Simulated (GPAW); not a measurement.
# KAgF3 (Cmmm): the Ag L₃ absorption edge

Aim: the dependence of the Ag L₃ near-edge features of KAgF3 (Cmmm) on volume.

Program: GPAW 26.7.0. Level of theory: X-ray absorption from dipole matrix elements to empty bands, plane-wave PAW PBE. Results are calculated unless marked as measured.

**1. The starting structure**

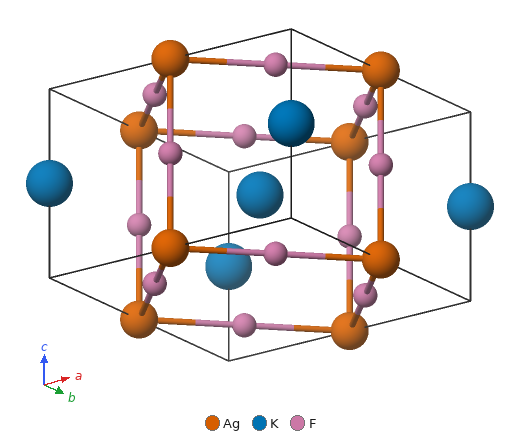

Start, viewed from a free direction; silver orange, potassium blue, fluorine pink. This picture shows the conventional cell, with its axes. Some periodic images of atoms are drawn too.

Coordinates:

```xyz
5
Lattice="3.0930 -3.1350 0.0000 3.0930 3.1350 0.0000 0.0000 0.0000 4.1500" Properties=species:S:1:pos:R:3 pbc="T T T"
Ag    3.0930    0.0000    0.0000
K     0.0000    0.0000    2.0750
F     3.0930    0.0000    2.0750
F     1.5465    1.5675    0.0000
F     1.5465   -1.5675    0.0000
```

**2. Ground state of the crystal**

A plain self-consistent run shows whether there is a gap, which decides the set-up of the core-hole run.

Input file scf.py:

```python
import numpy as np
from ase import Atoms
from ase.parallel import parprint, paropen
from gpaw import GPAW, PW, FermiDirac, Mixer, MixerDif, setup_paths
from gpaw.test import gen
setup_paths.insert(0, '.')
gen('Ag', name='nch2p', xcname='PBE', corehole=(2, 1, 0), write_xml=True)
from gpaw.mpi import world
world.barrier()

atoms = Atoms('AgKF3',
    cell=[[3.093, -3.135, 0],
     [3.093, 3.135, 0],
     [0, 0, 4.15]],
    scaled_positions=[[0.5, 0.5, 0],
     [0, 0, 0.5],
     [0.5, 0.5, 0.5],
     [0, 0.5, 0],
     [0.5, 0, 0]],
    pbc=True)
atoms.calc = calc = GPAW(legacy_gpaw=True, mode=PW(500), xc='PBE', setups={0: 'nch2p'},
    kpts={'size': (6, 6, 6), 'gamma': True}, occupations=FermiDirac(0.05),
    charge=0, mixer=Mixer(0.1, 5, 50), maxiter=150,
    convergence={'density': 0.0001}, txt='scf.txt')
energy = atoms.get_potential_energy() + calc.get_reference_energy()
ef = calc.get_fermi_level()
out = dict(energy=energy, fermi=ef, forces=atoms.get_forces().tolist())
parprint(f'all-electron energy {energy:.4f} eV, Fermi level {ef:.4f} eV')
ev = np.array([[calc.get_eigenvalues(k, s) for k in range(len(calc.get_ibz_k_points()))] for s in range(calc.get_number_of_spins())])
out['homo'], out['lumo'], out['counts'] = ev[ev < ef].max(), ev[ev > ef].min(), sorted(set((ev < ef).sum((0, 2)).tolist()))
out['filled'] = (ev[:, 0] < ef).sum(1).tolist()
import json
with paropen('out.json', 'w') as f:
    json.dump(out, f)
```

On the command line:

```
$ OMP_NUM_THREADS=1 mpirun -n 2 gpaw python scf.py
```

Numbers of over 12 decimals in the logs are rounded to 6 here.

Output:

```text
Input parameters:
  convergence: {density: 0.0001}
  kpts: {gamma: True,
         size: (6, 6, 6)}
  maxiter: 150
  mixer: {backend: pulay,
          beta: 0.1,
          method: separate,
          nmaxold: 5,
          weight: 50}
  mode: {ecut: 500.0,
         name: pw}
  occupations: {fixmagmom: False,
                name: fermi-dirac,
                width: 0.05}
  setups: {0: nch2p}
  xc: PBE

Initialize ...

[... PAW data sets ...]

Reference energy: -169122.323225  # eV

Spin-paired calculation

[... convergence settings ...]
Symmetries present (total): 8
  [... symmetry matrices ...]

216 k-points: 6 x 6 x 6 Monkhorst-Pack grid + [1/12,1/12,1/12]
52 k-points in the irreducible part of the Brillouin zone
       k-points in crystal coordinates                weights
   0:     0.00000000    0.00000000    0.00000000          1/216
   1:     0.00000000    0.00000000    0.16666667          2/216
   2:     0.00000000    0.00000000    0.33333333          2/216
   3:     0.00000000    0.00000000    0.50000000          1/216
   4:     0.16666667   -0.16666667    0.00000000          2/216
   5:     0.16666667   -0.16666667    0.16666667          4/216
   6:     0.16666667   -0.16666667    0.33333333          4/216
   7:     0.16666667   -0.16666667    0.50000000          2/216
   8:     0.16666667    0.00000000    0.00000000          4/216
   9:     0.16666667    0.00000000    0.16666667          8/216
          ...
  51:     0.50000000    0.50000000    0.50000000          1/216

Wave functions: Plane wave expansion
  Cutoff energy: 500.000 eV
  Number of coefficients (min, max): 2015, 2084
  Pulay-stress correction: 0.000000 eV/Ang^3 (de/decut=0.000000)
  Using FFTW library
  Wavefunction extrapolation:
    Improved wavefunction reuse through dual PAW basis

Occupation numbers: Fermi-Dirac:
  width: 0.0500  # eV

Eigensolver
   Davidson(niter=2)

Densities:
  Coarse grid: 24*24*24 grid
  Fine grid: 48*48*48 grid
  Total Charge: 0.000000

Density mixing:
  Method: separate
  Backend: pulay
  Linear mixing parameter: 0.1
  old densities: 5
  Width of damping distribution: 1.1
  Damping of long wavelength oscillations: 50

[... Hamiltonian set-up ...]
Number of atoms: 5
Number of atomic orbitals: 29
Number of bands in calculation: 29
Number of valence electrons: 47
Bands to converge: occupied

... initialized

Initializing position-dependent things.

Density initialized from atomic densities
Creating initial wave functions:
  29 bands from LCAO basis set

        K      F

            F
               Ag
           F

Atomic positions and initial magnetic moments

Positions:
   0 Ag     3.093000    0.000000    0.000000    ( 0.0000,  0.0000,  0.0000)
   1 K      0.000000    0.000000    2.075000    ( 0.0000,  0.0000,  0.0000)
   2 F      3.093000    0.000000    2.075000    ( 0.0000,  0.0000,  0.0000)
   3 F      1.546500    1.567500    0.000000    ( 0.0000,  0.0000,  0.0000)
   4 F      1.546500   -1.567500    0.000000    ( 0.0000,  0.0000,  0.0000)

Unit cell:
           periodic     x           y           z      points  spacing
  1. axis:    yes    3.093000   -3.135000    0.000000    24     0.1835
  2. axis:    yes    3.093000    3.135000    0.000000    24     0.1835
  3. axis:    yes    0.000000    0.000000    4.150000    24     0.1729

  Lengths:   4.403961   4.403961   4.150000
  Angles:   90.000000  90.000000  90.772764

Effective grid spacing dv^(1/3) = 0.1799

iter:   1   -20.694551
iter:   2   -19.398574   -1.40  -1.31
iter:   3   -18.326278   -0.96  -1.39
iter:   4   -18.300797   -2.63  -1.58
iter:   5   -18.258348   -2.50  -1.75
iter:   6   -18.257713   -2.65  -2.59
iter:   7   -18.253588c  -3.23  -2.56
iter:   8   -18.254399c  -3.61  -2.92
iter:   9   -18.253534c  -3.97  -2.91
iter:  10   -18.253530c  -5.31  -3.55
iter:  11   -18.253500c  -6.01  -3.64
iter:  12   -18.253511c  -6.16  -3.70
iter:  13   -18.253500c  -6.60  -3.82
iter:  14   -18.253485c  -6.75  -3.89
iter:  15   -18.253485c  -7.33  -3.94
iter:  16   -18.253491c  -6.65  -4.08c
iter:  17   -18.253490c  -8.40c -4.70c

Converged after 17 iterations.

Dipole moment: (0.000000, -0.000000, -0.000000) |e|*Ang

Energy contributions relative to reference atoms: (reference = -169122.323225)

Kinetic:        +26.498099
Potential:      -25.099602
External:        +0.000000
XC:             -19.718683
Entropy (-ST):   -0.011254
Local:           +0.072322
SIC:             +0.000000
--------------------------
Free energy:    -18.259117
Extrapolated:   -18.253490

Showing only first 2 kpts
 Kpt  Band  Eigenvalues  Occupancy
  0    21     -0.55521    2.00000
  0    22     -0.09299    2.00000
  0    23     -0.07049    2.00000
  0    24      5.26762    0.00000

  1    21     -0.14954    2.00000
  1    22     -0.06883    2.00000
  1    23      0.65006    2.00000
  1    24      5.75662    0.00000

Fermi level: 2.40600

No gap
No difference between direct/indirect transitions

Forces in eV/Ang:
  0 Ag    0.00000    0.00000    0.00000
  1 K    -0.00000    0.00000    0.00000
  2 F     0.00000    0.00000    0.00000
  3 F     0.00000    0.00000    0.00000
  4 F     0.00000    0.00000    0.00000
Scalar-relativistic atomic PBE calculation for Ag (Silver, Z=47)
Core hole in 2p state (2p occupation: 6.0)
750 radial gridpoints.
|------------------------------------------------|
|------------------------------------------------|
[... the atom generator's iteration count ...]

Energy contributions:
-------------------------
Kinetic:    +5516.585428
XC:          -149.054870
Potential: -10681.402756
-------------------------
Total:      -5313.872198

state      eigenvalue         ekin         rmax
-----------------------------------------------
1s^2.0 :  -929.931437  1181.756001        0.020
2s^2.0 :  -136.960318   243.408715        0.114
2p^6.0 :  -122.941722   232.206907        0.091
3s^2.0 :   -25.108716    67.610154        0.333
3p^6.0 :   -20.489345    62.715017        0.326
3d^10.0:   -13.174509    56.521016        0.274
4s^2.0 :    -3.489907    16.935971        0.823
4p^6.0 :    -2.152673    14.016611        0.877
4d^10.0:    -0.273619     7.693381        1.036
5s^1.0 :    -0.161719     1.388560        2.503
5p^0.0 :    -0.027117     0.431615        3.860
-----------------------------------------------
(units: Bohr and Hartree)

Generating PAW setup
Kinetic energy of the core from tauc = 5489.147069118633
Cutoffs:
rc(s)=2.430
rc(p)=2.510
rc(d)=2.230
rc(vbar)=2.460
rc(comp)=2.370
rc(nct)=2.510

Kinetic energy of the core states: 5354.163393
Charge: 0.0
Core electrons: 30.0
Valence electrons: 17.0
Pseudo-core charge: 0.068819
Shape function alpha=1.780
Pseudo-electron charge 6.150560
state    eigenvalue         norm
--------------------------------
5s(1) :    -0.161719     1.050490
*s    :     0.838281
4p(6) :    -2.152673     0.097467
5p(0) :    -0.027117     1.000444
4d(10):    -0.273619     0.444645
*d    :     0.726381
--------------------------------

Diagonalizing with gridspacing h=0.050

state   all-electron     PAW
-------------------------------
5s:      -0.161719    -0.161848
4p:      -2.152673    -2.153187
4d:      -0.273619    -0.274436
*f:                    0.069174
-------------------------------
all-electron energy -169140.5767 eV, Fermi level 2.4060 eV
```

Wall time 42 s (2 MPI ranks of Arm Neoverse V1, shared host); peak memory 0.23 GiB.

The mesh shows no gap, so the system is treated as a metal and the core electron is put at the Fermi level (neutral cell).

**3. Reference energy of the supercell**

The photon energy needs a difference of total energies, so the cell and mesh of the coming hole run are first run without a hole.

scf.py, as its differences from that of step 2:

```diff
@@ -10,14 +10,19 @@
 
-atoms = Atoms('AgKF3',
-    cell=[[3.093, -3.135, 0],
-     [3.093, 3.135, 0],
-     [0, 0, 4.15]],
-    scaled_positions=[[0.5, 0.5, 0],
-     [0, 0, 0.5],
-     [0.5, 0.5, 0.5],
-     [0, 0.5, 0],
-     [0.5, 0, 0]],
+atoms = Atoms('Ag2K2F6',
+    cell=[[3.093, -3.135, 4.15],
+     [3.093, 3.135, 4.15],
+     [-3.093, -3.135, 4.15]],
+    scaled_positions=[[0.5, 0, 0.5],
+     [0.5, 0.5, 0],
+     [0, 0.25, 0.25],
+     [0, 0.75, 0.75],
+     [0.5, 0.25, 0.75],
+     [0.5, 0.75, 0.25],
+     [0, 0.25, 0.75],
+     [0, 0.75, 0.25],
+     [0.5, 0.75, 0.75],
+     [0.5, 0.25, 0.25]],
     pbc=True)
 atoms.calc = calc = GPAW(legacy_gpaw=True, mode=PW(500), xc='PBE', setups={0: 'nch2p'},
-    kpts={'size': (6, 6, 6), 'gamma': True}, occupations=FermiDirac(0.05),
+    kpts={'size': (4, 4, 4), 'gamma': True}, occupations=FermiDirac(0.1),
     charge=0, mixer=Mixer(0.1, 5, 50), maxiter=150,
```

Output:

```text
Input parameters:
  convergence: {density: 0.0001}
  kpts: {gamma: True,
         size: (4, 4, 4)}
  maxiter: 150
  mixer: {backend: pulay,
          beta: 0.1,
          method: separate,
          nmaxold: 5,
          weight: 50}
  mode: {ecut: 500.0,
         name: pw}
  occupations: {fixmagmom: False,
                name: fermi-dirac,
                width: 0.1}
  setups: {0: nch2p}
  xc: PBE

Initialize ...

[...]
*s    :     0.838281
4p(6) :    -2.152673     0.097467
5p(0) :    -0.027117     1.000444
4d(10):    -0.273619     0.444645
*d    :     0.726381
--------------------------------

Diagonalizing with gridspacing h=0.050

state   all-electron     PAW
-------------------------------
5s:      -0.161719    -0.161848
4p:      -2.152673    -2.153187
4d:      -0.273619    -0.274436
*f:                    0.069174
-------------------------------
all-electron energy -338281.1860 eV, Fermi level 2.3971 eV
[key lines of the parts left out:]
Converged after 15 iterations.
Dipole moment: (-0.000000, 0.000000, -0.000000) |e|*Ang
Free energy:    -36.579612
Fermi level: 2.39710
```

Run time: 55 s. Hardware: 2 MPI ranks; peak memory 0.3 GiB.

Reference energy: -338281.186 eV with the cores included.

(Continued in part 2 of 3.)

[Banner, clock and machine lines of the logs are left out without a mark of their own.]

[Logs are printed without paths, hosts, clocks, repeated set-up lines and the standing remarks that a program may print on its own settings, such as how far it seeks lower states.]

[Hosts, paths, dates, database ids (printed as entryN), source tags and the programs' standing remarks are cut or masked in the printed files.]

[Lists of maxima count a maximum above −3 eV only where it reaches 4 % of the highest in the window and stands out from its surroundings by 2 % of it (1.5 % where it reaches 55 %); shoulders and weaker maxima are passed over, and of the rest the first, up to two pre-edge ones and the few strongest are named.]
